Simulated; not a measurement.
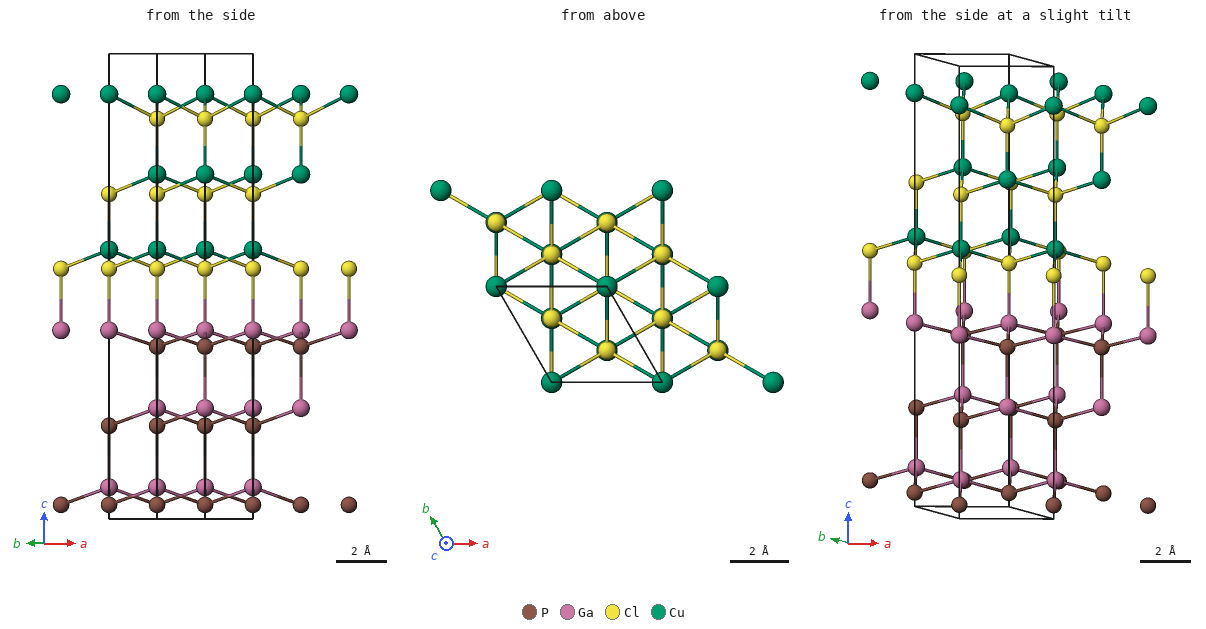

A ball-and-stick picture of a periodic stack of two materials, seen from the side, from above and from the side at a slight tilt; the box is the simulation cell in a reduced setting, and 2×2 cells are drawn in the plane (a layer on the cell's face shows at both ends).

Question: What is joined to what, and on which faces?

Answer: GaP (1 1 1) (F-43m, 6 atoms) and CuCl (1 1 1) (F-43m, 6 atoms).

Question: Give the in-plane cell and the period of the stack.

Answer: The in-plane vectors are 3.85 and 3.85 Å long, those of GaP, to which CuCl is strained; the stack repeats after 18.6 Å.

The atoms and the stacking vector were relaxed with DFT PBEsol, scalar-relativistic, plane waves, PAW, the in-plane cell held. The two parents, named as they started, are listed structures, not always the stable forms, and thin layers can change their stacking on relaxation.

Time and hardware: the PBEsol cell relaxation behind this (12 atoms in its input) needed 7.8 min of wall time on 2 threads (processor not recorded). The program was a development build.
